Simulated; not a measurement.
Single-point calculation of SnSb

SnSb (Fm-3m, 2 atoms in the cell), computed with DFT PBE, scalar-relativistic, plane waves, PAW, no spin polarisation.

The structure derives from an entry of the Crystallography Open Database. It belongs to a series of runs on one base structure; here: volume 29.690 Å³/atom. Figures and captions count atoms from 1; the log counts them from 0 in places.

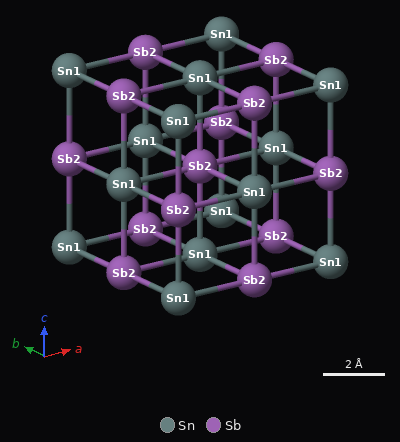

**Figure 1.** The structure as given in the input (ball-and-stick view of the cell 4 times as large as that of the calculation, set on its symmetry axes, seen at an oblique angle; atoms are numbered from 1 in the order of the input). Near neighbours in the crystal (not all of them lie inside the picture): Sn has 6 Sb at 3.10 Å; Sb has 6 Sn at 3.10 Å.

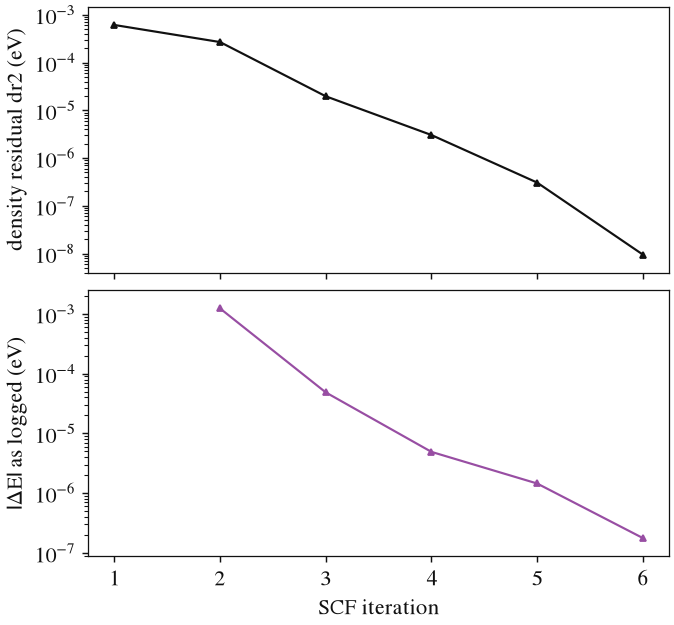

**Figure 2.** Convergence of the self-consistent field: density residual dr2 and size of the energy change against the SCF iteration. The residual falls at every step.

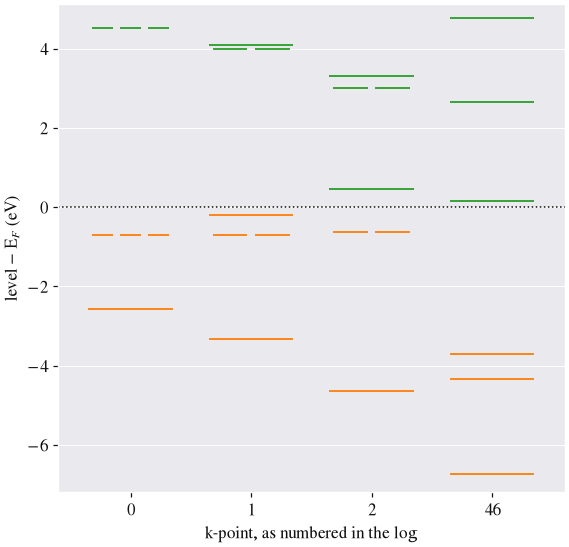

**Figure 3.** Kohn–Sham levels near the Fermi level (dotted) at the few k-points that the log prints; levels within 0.02 eV of each other stand side by side. The system is metallic on the full mesh.

The input that produced these results follows, with the program's output.

## The input
```yaml
crystal:
  lattice:
    - [0.0, 3.0964949886, 3.0964949886]
    - [3.0964949886, 0.0, 3.0964949886]
    - [3.0964949886, 3.0964949886, 0.0]
  atoms:
    - { symbol: Sn, position: [0.0, 0.0, 0.0] }
    - { symbol: Sb, position: [0.5, 0.5, 0.5] }
basis:
  ecutwfc: 420
  ecutrho_ratio: 4
kpoints:
  mp_grid: { grid: [10, 10, 10] }
hamiltonian:
  xc: pbe
scf:
  occupations: { method: gaussian, width: 0.05 }
output:
  forces: true
  stress: true
  eigenvalues: true
```

Command:
```bash
dft run input.yaml --threads 8 --pin off --max-ram 15360MiB --backend cpu --events-out ev --progress --plain --runs-dir out
```

## The program's output
```
Engine: dft, x86_64-unknown-linux-gnu
Pseudopotentials: kind: paw
Pseudopotential: Sn, paw, valence charge 14, recommended cutoff 420 eV (normal), Sn.paw
Pseudopotential: Sb, paw, valence charge 15, recommended cutoff 420 eV (normal), Sb.paw
Functional definition: PBE
  parameter kappa = 0.804
  parameter beta = 0.06672455060314922
  exchange = pbe_x(kappa = kappa, mu = beta*pi^2/3)
  correlation = pbe_c(beta = beta)
Crystal: 2 atoms, lattice volume = 59.380 Å³
Basis set: ecut = 420 eV, 1211 PW (Γ), exchange–correlation on 60×60×60 points (8 copies of the dense FFT grid, shifted against one another)
Bands: 19, of which v1, the nominal top of the filled ones, is band 15 counted from 1 (14 counted from 0)
Symmetry: 48 space group operations
Space group: Fm-3m (ITA 225), of the structure as read, at distance tolerance 3.9e-5 Å
k-points: 47 of 1000
Non-local potential: Sn, projectors of the file, l = 0: 2, l = 1: 2, l = 2: 2, l = 3: 2
Non-local potential: Sb, projectors of the file, l = 0: 2, l = 1: 2, l = 2: 2, l = 3: 2
PAW form: soft (Blöchl's): semilocal exchange-correlation on the pseudo side does not see the compensation charge
PAW one-centre angular grid: Sn, 590 points (default); XC on 64 Gauss nodes
PAW one-centre angular grid: Sb, 590 points (default); XC on 64 Gauss nodes
Initial density: superposition of atomic densities (neutral atoms: chi_scale 0, normalization atom), corrected by the library's trained network
Initial wavefunctions: pseudopotential atomic-orbital guess
Functional: x = pbe(κ = 0.804, μ = 0.2195149727645171), c = pbe(β = 0.06672455060314922)
SCF iter   1: F=—  HF=-12508.682974 eV  |F-HF|=—  |Δ(HF+E_count)|=         —  Δρ=9.79e-4  dr2=6.13e-4  ethr=1.77e-3  ⟨swp⟩=6.3  Hψ=4667  notcnv=0
preconditioner: auto → none  [insulator: Δε(μ)=0.073 eV  Ē_g=8.722 eV  σ=0.050 eV  W_gap=0.69  n_scr=14 (ndim 8)  ℏωp=14.5 eV  f_vac=0.001  D(μ)=1.57/eV (n_scr^D=14)  ε∞_Penn≈3.7]
SCF iter   2: F=—  HF=-12508.681734 eV  |F-HF|=—  |Δ(HF+E_count)|=   1.24e-3  Δρ=5.67e-4  dr2=2.69e-4  ethr=2.11e-6  ⟨swp⟩=2.1  Hψ=1954  notcnv=0
SCF iter   3: F=—  HF=-12508.681685 eV  |F-HF|=—  |Δ(HF+E_count)|=   4.87e-5  Δρ=2.07e-4  dr2=1.97e-5  ethr=9.28e-7  ⟨swp⟩=2.0  Hψ=1554  notcnv=0
SCF iter   4: F=—  HF=-12508.681690 eV  |F-HF|=—  |Δ(HF+E_count)|=   4.91e-6  Δρ=8.29e-5  dr2=3.04e-6  ethr=6.79e-8  ⟨swp⟩=2.0  Hψ=1075  notcnv=0
SCF iter   5: F=—  HF=-12508.681689 eV  |F-HF|=—  |Δ(HF+E_count)|=   1.45e-6  Δρ=2.68e-5  dr2=3.07e-7  ethr=1.05e-8  ⟨swp⟩=2.0  Hψ=1548  notcnv=0
SCF iter   6: F=-12508.681688 eV  HF=-12508.681688 eV  |F-HF|=9.91e-9  |Δ(HF+E_count)|=   1.77e-7  Δρ=5.17e-6  dr2=9.54e-9  ethr=3.45e-10  ⟨swp⟩=6.9  Hψ=4480  notcnv=0
SCF 1 converged in 6 iterations: F = -12508.681688 eV  dr2 = 9.54e-9
  greatest PAW one-centre occupation: 0.996 electrons in one spin orbital (limit 2), on the Sb atom at site 1 (counted from 0), in its partial waves of l = 2
SCF converged after 6 iterations
Free energy (F): -12508.681688 eV
Harris-Foulkes:  -12508.681688 eV  (|F-HF|=9.91e-9)
Internal energy: -12508.679711 eV  (E = F + TS)
E sigma→0 (E₀):  -12508.680700 eV
Entropy (-TS):   -0.001977 eV (-0.989 meV/atom)
Fermi energy:    9.578683 eV
--- Per-component energies (eV) ---
  E_band       = -265.152064
  E_kinetic    = 392.745545
  E_local      = -2499.600424  (includes V_loc(G=0)·N_el)
  E_nonlocal   = 329.981550
  E_hartree    = 1276.694759
  E_xc         = -520.656488
  E_vxc        = -191.827492  (∫ρ·V_xc dr)
  E_paw        = -8711.711808  (= ΣΔE_a)
  E_vpaw       = -849.834392  (= ΣTr[D̂ρ^β])
  E_aug_tail   = -0.000002  (compensation charges beyond the density's cutoff)
  E_ewald      = -2776.132844
  E_smearing   = -0.001977  (= −TS)
  E_closure    = 0.000000  (closes the sum)
  Σ components = -12508.681688   (vs F -12508.681688, Δ=0.00e0)
--- Forces (eV/Å), atoms counted from 1 ---
  atom   1  Sn    -0.00000000     0.00000000     0.00000000
  atom   2  Sb     0.00000000    -0.00000000    -0.00000000
  max |Σ_I F_I| component: 3.87e-29 eV/Å
--- Stress (GPa, compression-positive) ---
        0.002286       0.000000       0.000000
        0.000000       0.002286       0.000000
        0.000000      -0.000000       0.002286
  P = ⅓ Tr σ = 0.0023 GPa (0.023 kbar)
--- Band table (eV; the first three rows and the last of 47) ---
  k-point 0: bands = ["-19.1566", "-19.1566", "-19.1471", "-19.1471", "-19.1471", "-11.7824", "-11.7824", "-11.7740", "-11.7740", "-11.7740", "-1.8782", "7.0133", "8.8667", "8.8667", "8.8667", "14.0985", "14.0985", "14.0985", "15.0644"]
  k-point 1: bands = ["-19.1564", "-19.1564", "-19.1469", "-19.1468", "-19.1468", "-11.7834", "-11.7834", "-11.7739", "-11.7734", "-11.7734", "-1.7693", "6.2570", "8.8824", "8.8824", "9.3933", "13.5608", "13.5608", "13.6829", "14.9297"]
  k-point 2: bands = ["-19.1559", "-19.1559", "-19.1465", "-19.1460", "-19.1460", "-11.7860", "-11.7860", "-11.7736", "-11.7716", "-11.7716", "-1.4456", "4.9328", "8.9449", "8.9449", "10.0334", "12.5761", "12.5761", "12.8868", "15.1520"]
  k-point 46: bands = ["-19.1570", "-19.1541", "-19.1462", "-19.1442", "-19.1419", "-11.8004", "-11.7848", "-11.7731", "-11.7677", "-11.7612", "0.8544", "2.8499", "5.2410", "5.8650", "9.7247", "12.2332", "14.3568", "16.3268", "16.8965"]
```

## Summary

```csv
quantity,value
outcome,converged
space group (tolerance 0.01 Å),Fm-3m (225)
electrons treated,29
free energy,−12508.6817 eV
Fermi energy,9.579 eV
gap on the k-point mesh,none (metallic)
pressure,0.00 GPa
largest force (length of the vector),under 0.001 eV/Å
hardware,"8 threads of Intel Xeon @ 2.50GHz (Skylake/Cascade Lake), 189 GiB of memory available, shared host"
wall time,1.6 s (CPU time 6.6 s)
peak memory,0.46 GiB
```
